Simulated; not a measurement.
# Formation energy of Mg_i in MgH₂

A Mg interstitial, placed in a void with 4 neighbours (Mg_i) in MgH₂ (P4₂/mnm), in a supercell of 72 atoms. The total energies were computed with PBEsol. Formation energies are given with chemical potentials of the pure elements. For Mg this is the Mg-rich limit, where the defect costs the least; under H-rich conditions every energy is 0.62 eV higher. The solid line is the lowest formation energy, dotted lines continue each charge state, and the slope is the charge.

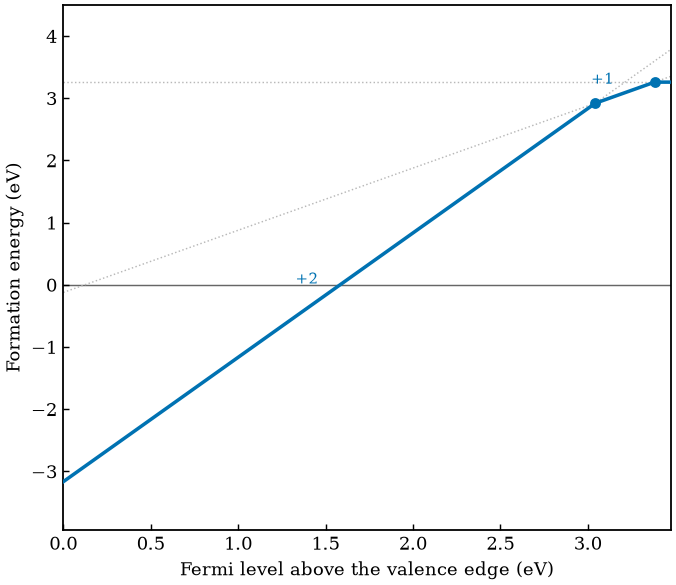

## Exercises

1. Which charge state is the lowest with the Fermi level 2.1 eV above the valence edge, and what does the defect cost there?
2. Where is the level ε(+1/0)?
3. Does it act as a donor or an acceptor when the Fermi level is in the middle of the gap?

## Answers

1. +2, at 1.03 eV.
2. 3.38 eV above the valence edge, which is 0.09 eV below the conduction edge.
3. As a donor: it is positively charged.

Levels within about 0.2 eV of a band edge can't be told from shallow ones in a cell of 72 atoms. Where a line runs below zero the crystal would take up the defect until the Fermi level has moved. Charge states from +2 to −1 were run. In charge state −1 carriers would sit in a band of the host, so it is left out. Only this site was run; in some charge states another one may be lower. The corrections for finite cell size reach 1.28 eV. PBEsol gives a gap of 3.47 eV, probably less than the measured one, and it can misplace deep levels by an eV or more.

Measured cost of this study's runs, whether or not they are used above, all on 4 threads of Intel Xeon 6975P-C (Granite Rapids), shared host:

| run | level | formula | atoms | charge | k-mesh | cutoff | runs | wall time |
| --- | --- | --- | --- | --- | --- | --- | --- | --- |
| relaxation of atoms | PBEsol, spin-polarised | Mg25H48 | 73 | -1 | 1×1×1 | 420 eV | 1 | 68 s |
| relaxation of atoms | PBEsol | Mg25H48 | 73 | 0 | 1×1×1 | 420 eV | 1 | 23 s |
| relaxation of atoms | PBEsol, spin-polarised | Mg25H48 | 73 | +1 | 1×1×1 | 420 eV | 1 | 30 s |
| relaxation of atoms | PBEsol | Mg25H48 | 73 | +2 | 1×1×1 | 420 eV | 1 | 19 s |
| relaxation of atoms | PBEsol, spin-polarised | Mg25H48 | 73 | 0 | 1×1×1 | 420 eV | 1 | 51 s |
| relaxation of atoms | PBEsol | MgH2 | 18 | 0 | 2×2×1 | 420 eV | 1 | 0.76 s |
| SCF and bands | PBEsol | MgH2 | 6 | 0 | 6×6×9 | 420 eV | 2 | 1.7 s each |
| SCF and fields at the nuclei, from a saved state | PBEsol, spin-polarised | Mg25H48 | 73 | -1 | 2×2×2 | 420 eV | 1 | 42 s |
| SCF, from a saved state | PBEsol | Mg25H48 | 73 | 0 | 2×2×2 | 420 eV | 4 | 13 to 21 s each |
| SCF and fields at the nuclei, from a saved state | PBEsol, spin-polarised | Mg25H48 | 73 | +1 | 2×2×2 | 420 eV | 1 | 38 s |
| SCF, from a saved state | PBEsol | Mg25H48 | 73 | +2 | 2×2×2 | 420 eV | 1 | 15 s |
| SCF and fields at the nuclei, from a saved state | PBEsol, spin-polarised | Mg25H48 | 73 | 0 | 2×2×2 | 420 eV | 1 | 51 s |
| SCF | PBEsol | MgH2 | 18 | 0 | 4×4×2 | 420 eV | 1 | 0.56 s |
| place-levels (post-processing) | PBEsol | Mg25H48 | 73 | 0 | – | – | 1 | 0.43 s |

Each time is that of one step. Some steps read the files of earlier runs, which need not all be listed here.
